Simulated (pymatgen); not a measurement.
# Diffraction lines of Cu₃SbSe₄

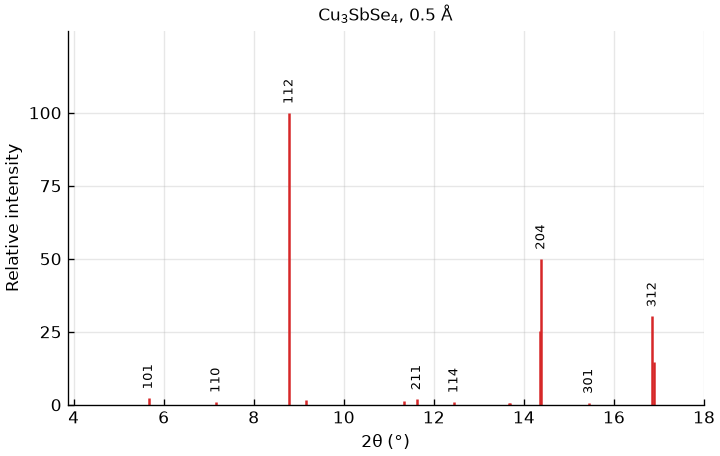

Cu₃SbSe₄ in the tetragonal space group I4̄2m; a = 5.661 Å and c = 11.280 Å. This is a computed pattern, not a measured one: kinematic X-ray intensities for X-rays of 0.5 Å from 0° to 18°, with B factors of 0.9 to 1.1 Å² and neutral spherical atoms. Lines under 0.5 % of the strongest are left out.

The strongest line is (112) at 2θ = 8.79°, which by Bragg's law belongs to a spacing of 3.264 Å. The next strongest, (204) at 14.38°, reaches 50 % of it. Towards low angles the pattern ends with (101) at 5.66°, from planes 5.059 Å apart. No line with an odd h + k + l appears, since the cell is body-centred. Four lines reach a fifth of the strongest: (112), (220), (204) and (312).

The run (pymatgen, X-ray powder pattern, Cu3SbSe4) took 2.7 s on 1 thread of Arm Neoverse N1, shared host.
